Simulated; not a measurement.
## CH₄FGeNS: molecular dynamics (part 1 of 2)

CH₄FGeNS, SMILES [F][Ge]1([SH])[CH2][NH]1, computed with RKS BLYP-d3bjatm/6-31G*.

The geometry comes from this level: PBE0-D4/def2-TZVP. Figures and captions count atoms from 1; the log counts them from 0 in places.

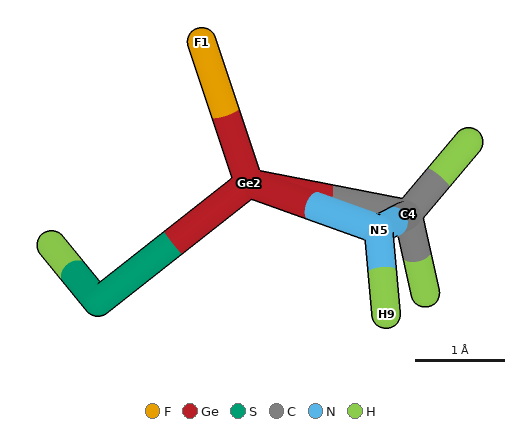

The starting structure (stick view, seen on its broad side; atoms are numbered from 1 in the order of the input). Sticks mark near contacts.

### Input file
```yaml
crystal:
  periodic: [false, false, false]
  atoms:
    - {symbol: F, position_ang: [0.841822, -1.858026, 1.121230]}
    - {symbol: Ge, position_ang: [0.448482, -0.339538, 0.392963]}
    - {symbol: S, position_ang: [1.904718, 1.176705, 0.977920]}
    - {symbol: C, position_ang: [-0.891533, -0.200417, -0.948043]}
    - {symbol: N, position_ang: [-1.339515, 0.056645, 0.466796]}
    - {symbol: H, position_ang: [2.933137, 0.558547, 0.371322]}
    - {symbol: H, position_ang: [-0.837498, 0.644387, -1.631831]}
    - {symbol: H, position_ang: [-1.323967, -1.092422, -1.392981]}
    - {symbol: H, position_ang: [-1.647047, 1.007718, 0.625625]}
basis:
  gaussian: {orbitals: "6-31G*"}
hamiltonian: {xc: {name: BLYP}, dispersion: d3bjatm}
md: {timestep: 0.5 fs, n_steps: 50, ensemble: nvt_langevin, temperature: 1000, initial_velocities: maxwell_boltzmann, friction: 0.01, seed: 777}
```

Launched with:
```bash
dft run in.yaml --threads 4 --pin off --events-out ev --progress --plain --max-ram 10444MiB
```

### The program's output
```
Functional definition: BLYP
  name "BLYP"
  cite "Becke, Phys. Rev. A 38, 3098 (1988) doi:10.1103/PhysRevA.38.3098"
  cite "Lee, Yang & Parr, Phys. Rev. B 37, 785 (1988) doi:10.1103/PhysRevB.37.785"
  parameter beta = 0.0042
  parameter a = 0.04918
  parameter b = 0.132
  parameter c = 0.2533
  parameter d = 0.349
  exchange = b88_x(beta = beta)
  correlation = lyp_c(a = a, b = b, c = c, d = d)
1220 factors; their error is unknown
mean field evaluation 1: about -72641.6579 eV, gradient 7.9e1 eV
mean field evaluation 2: about -72511.5077 eV, gradient 2.0e2 eV
mean field evaluation 4: about -72653.5545 eV, gradient 2.2e1 eV
mean field evaluation 8: about -72654.4755 eV, gradient 2.2e-1 eV
mean field evaluation 16: about -72654.4176 eV, gradient 6.5e-4 eV
mean field -72654.41758810 eV, -2670.0005994297 hartree, gradient 1.2e-5 eV, S^2 0.000000; 0 other end points of the search recorded, 0 dependent functions left out
the calculation of the forces begins
reference -72654.41791780 eV, -2670.0006115459 hartree; 37, 37 occupied and 70, 70 virtual orbitals, 1220 factors
md step     0: t =     0.00 fs  T =   888.9 K  F+E_penalty+E_count = -72654.86532664 eV  E_kin = 1.034080 eV  (33 SCF iters)
these checks for a lower state are left out or cut short: starts, cluster_reference, orbital_swaps, neighbouring_geometries, increment
1220 factors; their error is unknown
mean field -72654.40802063 eV, -2670.0002478316 hartree, gradient 1.2e-5 eV, S^2 0.000000; 0 other end points of the search recorded, 0 dependent functions left out
the calculation of the forces begins
reference -72654.40835010 eV, -2670.0002599395 hartree; 37, 37 occupied and 70, 70 virtual orbitals, 1220 factors
md step     1: t =     0.50 fs  T =   895.2 K  F+E_penalty+E_count = -72654.85555210 eV  E_kin = 1.041470 eV  (32 SCF iters, 3 dispersion substeps)
[... from here on the SCF iterations and repeated set-up lines of each step are left out, up to the last step ...]
md step     2: t =     1.00 fs  T =   843.8 K  F+E_penalty+E_count = -72654.79207713 eV  E_kin = 0.981680 eV  (32 SCF iters, 3 dispersion substeps)
md step     3: t =     1.50 fs  T =   760.6 K  F+E_penalty+E_count = -72654.69518182 eV  E_kin = 0.884849 eV  (33 SCF iters, 3 dispersion substeps)
md step     4: t =     2.00 fs  T =   673.0 K  F+E_penalty+E_count = -72654.58522174 eV  E_kin = 0.782911 eV  (33 SCF iters, 3 dispersion substeps)
md step     5: t =     2.50 fs  T =   607.9 K  F+E_penalty+E_count = -72654.48079364 eV  E_kin = 0.707137 eV  (34 SCF iters, 3 dispersion substeps)
md step     6: t =     3.00 fs  T =   520.3 K  F+E_penalty+E_count = -72654.39753731 eV  E_kin = 0.605294 eV  (34 SCF iters, 3 dispersion substeps)
md step     7: t =     3.50 fs  T =   444.0 K  F+E_penalty+E_count = -72654.34560901 eV  E_kin = 0.516510 eV  (34 SCF iters, 3 dispersion substeps)
md step     8: t =     4.00 fs  T =   469.9 K  F+E_penalty+E_count = -72654.32807615 eV  E_kin = 0.546690 eV  (32 SCF iters, 3 dispersion substeps)
md step     9: t =     4.50 fs  T =   506.5 K  F+E_penalty+E_count = -72654.34834375 eV  E_kin = 0.589216 eV  (33 SCF iters, 3 dispersion substeps)
md step    10: t =     5.00 fs  T =   555.0 K  F+E_penalty+E_count = -72654.40021993 eV  E_kin = 0.645652 eV  (34 SCF iters, 3 dispersion substeps)
md step    11: t =     5.50 fs  T =   601.7 K  F+E_penalty+E_count = -72654.46322669 eV  E_kin = 0.699960 eV  (33 SCF iters, 3 dispersion substeps)
md step    12: t =     6.00 fs  T =   642.2 K  F+E_penalty+E_count = -72654.51342604 eV  E_kin = 0.747110 eV  (33 SCF iters, 3 dispersion substeps)
md step    13: t =     6.50 fs  T =   702.2 K  F+E_penalty+E_count = -72654.52095475 eV  E_kin = 0.816941 eV  (33 SCF iters, 3 dispersion substeps)
md step    14: t =     7.00 fs  T =   655.2 K  F+E_penalty+E_count = -72654.46987939 eV  E_kin = 0.762277 eV  (33 SCF iters, 3 dispersion substeps)
md step    15: t =     7.50 fs  T =   569.8 K  F+E_penalty+E_count = -72654.38018730 eV  E_kin = 0.662879 eV  (33 SCF iters, 3 dispersion substeps)
md step    16: t =     8.00 fs  T =   534.8 K  F+E_penalty+E_count = -72654.31366113 eV  E_kin = 0.622098 eV  (33 SCF iters, 3 dispersion substeps)
md step    17: t =     8.50 fs  T =   541.7 K  F+E_penalty+E_count = -72654.32844641 eV  E_kin = 0.630178 eV  (32 SCF iters, 3 dispersion substeps)
md step    18: t =     9.00 fs  T =   584.7 K  F+E_penalty+E_count = -72654.41946965 eV  E_kin = 0.680190 eV  (33 SCF iters, 3 dispersion substeps)
md step    19: t =     9.50 fs  T =   685.4 K  F+E_penalty+E_count = -72654.52743836 eV  E_kin = 0.797354 eV  (31 SCF iters, 3 dispersion substeps)
md step    20: t =    10.00 fs  T =   776.9 K  F+E_penalty+E_count = -72654.59484042 eV  E_kin = 0.903850 eV  (33 SCF iters, 3 dispersion substeps)
md step    21: t =    10.50 fs  T =   735.7 K  F+E_penalty+E_count = -72654.60199070 eV  E_kin = 0.855890 eV  (33 SCF iters, 3 dispersion substeps)
md step    22: t =    11.00 fs  T =   687.0 K  F+E_penalty+E_count = -72654.56888031 eV  E_kin = 0.799192 eV  (34 SCF iters, 3 dispersion substeps)
md step    23: t =    11.50 fs  T =   624.1 K  F+E_penalty+E_count = -72654.51824364 eV  E_kin = 0.726044 eV  (33 SCF iters, 3 dispersion substeps)
md step    24: t =    12.00 fs  T =   582.1 K  F+E_penalty+E_count = -72654.46821938 eV  E_kin = 0.677238 eV  (33 SCF iters, 3 dispersion substeps)
md step    25: t =    12.50 fs  T =   529.7 K  F+E_penalty+E_count = -72654.42764641 eV  E_kin = 0.616214 eV  (34 SCF iters, 3 dispersion substeps)
md step    26: t =    13.00 fs  T =   551.4 K  F+E_penalty+E_count = -72654.39861939 eV  E_kin = 0.641448 eV  (34 SCF iters, 3 dispersion substeps)
md step    27: t =    13.50 fs  T =   556.3 K  F+E_penalty+E_count = -72654.38542727 eV  E_kin = 0.647113 eV  (34 SCF iters, 3 dispersion substeps)
md step    28: t =    14.00 fs  T =   584.4 K  F+E_penalty+E_count = -72654.38938012 eV  E_kin = 0.679911 eV  (34 SCF iters, 3 dispersion substeps)
md step    29: t =    14.50 fs  T =   642.1 K  F+E_penalty+E_count = -72654.40876706 eV  E_kin = 0.746984 eV  (34 SCF iters, 3 dispersion substeps)
md step    30: t =    15.00 fs  T =   645.4 K  F+E_penalty+E_count = -72654.43143119 eV  E_kin = 0.750875 eV  (34 SCF iters, 3 dispersion substeps)
md step    31: t =    15.50 fs  T =   721.2 K  F+E_penalty+E_count = -72654.43850732 eV  E_kin = 0.839049 eV  (33 SCF iters, 3 dispersion substeps)
md step    32: t =    16.00 fs  T =   698.7 K  F+E_penalty+E_count = -72654.41556285 eV  E_kin = 0.812795 eV  (33 SCF iters, 3 dispersion substeps)
md step    33: t =    16.50 fs  T =   684.2 K  F+E_penalty+E_count = -72654.35115241 eV  E_kin = 0.795918 eV  (33 SCF iters, 3 dispersion substeps)
md step    34: t =    17.00 fs  T =   590.3 K  F+E_penalty+E_count = -72654.24893859 eV  E_kin = 0.686754 eV  (34 SCF iters, 3 dispersion substeps)
md step    35: t =    17.50 fs  T =   539.1 K  F+E_penalty+E_count = -72654.16191998 eV  E_kin = 0.627169 eV  (33 SCF iters, 3 dispersion substeps)
md step    36: t =    18.00 fs  T =   541.5 K  F+E_penalty+E_count = -72654.14745426 eV  E_kin = 0.629891 eV  (33 SCF iters, 3 dispersion substeps)
md step    37: t =    18.50 fs  T =   624.7 K  F+E_penalty+E_count = -72654.21835593 eV  E_kin = 0.726772 eV  (32 SCF iters, 3 dispersion substeps)
md step    38: t =    19.00 fs  T =   708.3 K  F+E_penalty+E_count = -72654.33085920 eV  E_kin = 0.823960 eV  (31 SCF iters, 3 dispersion substeps)
md step    39: t =    19.50 fs  T =   831.3 K  F+E_penalty+E_count = -72654.43211134 eV  E_kin = 0.967085 eV  (33 SCF iters, 3 dispersion substeps)
md step    40: t =    20.00 fs  T =   928.5 K  F+E_penalty+E_count = -72654.48623329 eV  E_kin = 1.080133 eV  (33 SCF iters, 3 dispersion substeps)
md step    41: t =    20.50 fs  T =   938.1 K  F+E_penalty+E_count = -72654.48069470 eV  E_kin = 1.091296 eV  (33 SCF iters, 3 dispersion substeps)
md step    42: t =    21.00 fs  T =   912.2 K  F+E_penalty+E_count = -72654.42637313 eV  E_kin = 1.061175 eV  (33 SCF iters, 3 dispersion substeps)
md step    43: t =    21.50 fs  T =   807.0 K  F+E_penalty+E_count = -72654.34089247 eV  E_kin = 0.938804 eV  (34 SCF iters, 3 dispersion substeps)
md step    44: t =    22.00 fs  T =   811.5 K  F+E_penalty+E_count = -72654.24076922 eV  E_kin = 0.944095 eV  (34 SCF iters, 3 dispersion substeps)
md step    45: t =    22.50 fs  T =   781.0 K  F+E_penalty+E_count = -72654.15165881 eV  E_kin = 0.908594 eV  (34 SCF iters, 3 dispersion substeps)
md step    46: t =    23.00 fs  T =   750.2 K  F+E_penalty+E_count = -72654.10396294 eV  E_kin = 0.872691 eV  (34 SCF iters, 3 dispersion substeps)
md step    47: t =    23.50 fs  T =   809.2 K  F+E_penalty+E_count = -72654.11661906 eV  E_kin = 0.941367 eV  (34 SCF iters, 3 dispersion substeps)
md step    48: t =    24.00 fs  T =   829.8 K  F+E_penalty+E_count = -72654.18784349 eV  E_kin = 0.965329 eV  (33 SCF iters, 3 dispersion substeps)
md step    49: t =    24.50 fs  T =   953.0 K  F+E_penalty+E_count = -72654.29771302 eV  E_kin = 1.108697 eV  (33 SCF iters, 3 dispersion substeps)
these checks for a lower state are left out or cut short: starts, cluster_reference, orbital_swaps, neighbouring_geometries, increment
1220 factors; their error is unknown
mean field evaluation 416: about -72653.9902 eV, gradient 1.9e-5 eV
mean field -72653.99019910 eV, -2669.9848931737 hartree, gradient 1.9e-5 eV, S^2 0.000000; 0 other end points of the search recorded, 0 dependent functions left out
the calculation of the forces begins
reference -72653.99053459 eV, -2669.9849055027 hartree; 37, 37 occupied and 70, 70 virtual orbitals, 1220 factors
1220 factors; their error is unknown
mean field -72653.99019910 eV, -2669.9848931737 hartree, gradient 1.8e-5 eV, S^2 0.000000; 1 other end points of the search recorded, 0 dependent functions left out
the calculation of the forces begins
reference -72653.99053459 eV, -2669.9849055027 hartree; 37, 37 occupied and 70, 70 virtual orbitals, 1220 factors
md step    50: t =    25.00 fs  T =  1109.6 K  F+E_penalty+E_count = -72654.41527459 eV  E_kin = 1.290803 eV  (55 SCF iters, 3 dispersion substeps)
```

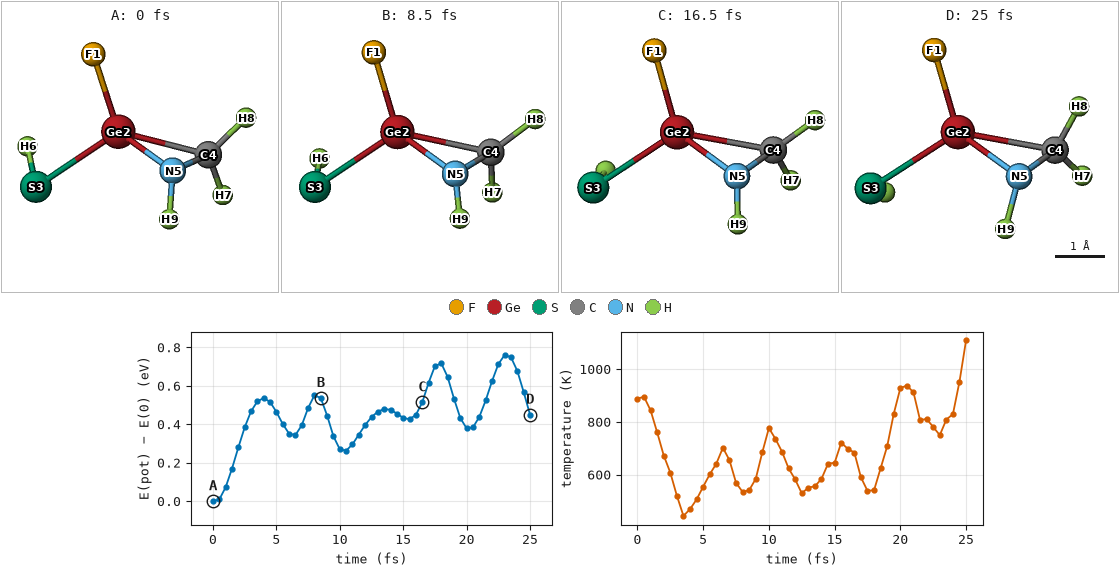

Frames of the molecular dynamics (ball-and-stick, seen at a tilt) above the curves, on which the letters mark them. The trajectory kept here has 51 frames over 25 fs. The temperature starts at 889 K, ranges from 444 to 1110 K and averages 734 K over the second half. The potential energy ends 0.450 eV above its first value. After an unweighted best fit of the last frame on the first, the root-mean-square displacement is 0.35 Å, and H6 has moved furthest (0.64 Å).

```
Total energy: -72654.41561007 eV, -2670.0005267385 hartree
Atom 0 at     0.802488    -1.919610     1.195985 Å, force    -0.282571     0.895311    -0.165985 eV/Å
Atom 1 at     0.467984    -0.320685     0.426124 Å, force    -0.933907    -0.505959    -0.890707 eV/Å
Atom 2 at     2.035307     1.210353     1.046791 Å, force    -0.515192     0.057285     0.668838 eV/Å
Atom 3 at    -0.969880    -0.324778    -0.993973 Å, force     0.683110    -0.606200     2.475477 eV/Å
Atom 4 at    -1.463635     0.210806     0.375606 Å, force     0.771263     1.810236     0.867621 eV/Å
Atom 5 at     2.745713     1.369454    -0.086394 Å, force     0.057814    -0.269145    -0.559841 eV/Å
Atom 6 at    -0.933393     0.159169    -1.932406 Å, force    -0.068814     1.153954    -1.079504 eV/Å
Atom 7 at    -1.390924    -1.324354    -1.024944 Å, force     0.054425    -0.410528    -0.448738 eV/Å
Atom 8 at    -1.491870     1.310806     0.517619 Å, force     0.233873    -2.124954    -0.867160 eV/Å
Dipole moment:     0.151015     0.450874    -0.567901 e Å
```

### Trajectory as extended XYZ (Å, eV, eV/Å), 23 of the 51 frames kept, from step=0 to step=50
```
9
Properties=species:S:1:pos:R:3:forces:R:3 step=0 time_fs=0.0 energy=-72654.86533 temperature=888.9
F     0.8418   -1.8580    1.1212    0.1963  -0.9066   0.4477
Ge    0.4485   -0.3395    0.3930    0.5578  -0.0162  -0.1747
S     1.9047    1.1767    0.9779    0.1425   0.8281   0.4129
C    -0.8915   -0.2004   -0.9480   -0.2521   0.0286  -0.6439
N    -1.3395    0.0566    0.4668   -0.7838  -0.3176   0.5180
H     2.9331    0.5585    0.3713    0.4168  -0.1945  -0.2131
H    -0.8375    0.6444   -1.6318    0.0154   0.2677  -0.2781
H    -1.3240   -1.0924   -1.3930   -0.1149  -0.2854  -0.1756
H    -1.6470    1.0077    0.6256   -0.1781   0.5959   0.1067
9
Properties=species:S:1:pos:R:3:forces:R:3 step=2 time_fs=1.0 energy=-72654.79208 temperature=843.8
F     0.8397   -1.8623    1.1192    0.1608  -0.8197   0.4412
Ge    0.4497   -0.3375    0.3952    0.4491  -0.1332  -0.2038
S     1.9065    1.1743    0.9793    0.8547   0.4273  -0.0343
C    -0.8998   -0.2105   -0.9472    0.2508   0.6079  -0.2220
N    -1.3417    0.0572    0.4560   -1.6375   1.7709   1.1403
H     2.9487    0.5596    0.3092   -0.2646   0.2256   0.2239
H    -0.8073    0.6601   -1.5829   -0.0362   0.2574  -0.6431
H    -1.3425   -1.0773   -1.3837   -0.3668  -0.8028  -0.5951
H    -1.6833    1.0683    0.5916    0.5898  -1.5332  -0.1072
9
Properties=species:S:1:pos:R:3:forces:R:3 step=5 time_fs=2.5 energy=-72654.48079 temperature=607.9
F     0.8344   -1.8700    1.1152    0.1167  -0.6911   0.4328
Ge    0.4511   -0.3354    0.3977    0.2687  -0.3193  -0.2196
S     1.9079    1.1708    0.9815    1.5725   0.0709  -0.5750
C    -0.9113   -0.2261   -0.9454    0.9134   1.8023  -0.1703
N    -1.3463    0.0609    0.4423   -2.2831   3.0845   1.6107
H     2.9693    0.5711    0.2250   -0.9488   0.6084   0.7527
H    -0.7557    0.6954   -1.5260   -0.2290  -0.4625  -0.7185
H    -1.3712   -1.0696   -1.3746   -0.5850  -1.1517  -1.0258
H    -1.7304    1.1344    0.5445    1.1745  -2.9414  -0.0869
9
Properties=species:S:1:pos:R:3:forces:R:3 step=7 time_fs=3.5 energy=-72654.34561 temperature=444.0
F     0.8319   -1.8748    1.1124    0.0924  -0.6222   0.4313
Ge    0.4526   -0.3348    0.3987    0.1071  -0.4239  -0.2381
S     1.9094    1.1683    0.9832    1.7862   0.0050  -0.7840
C    -0.9178   -0.2334   -0.9450    1.0421   2.0643  -0.4780
N    -1.3502    0.0657    0.4350   -2.3715   3.2008   1.7022
H     2.9734    0.5902    0.1772   -1.1496   0.6902   0.9573
H    -0.7191    0.7218   -1.4985   -0.4352  -1.0926  -0.6692
H    -1.3944   -1.0805   -1.3773   -0.3629  -0.7054  -0.9474
H    -1.7511    1.1490    0.5143    1.2914  -3.1161   0.0259
```

The run behind this (9 atoms in its input) took 63 s (wall time) on 4 threads of Arm Neoverse V1. The host was shared, and the program was a development build.
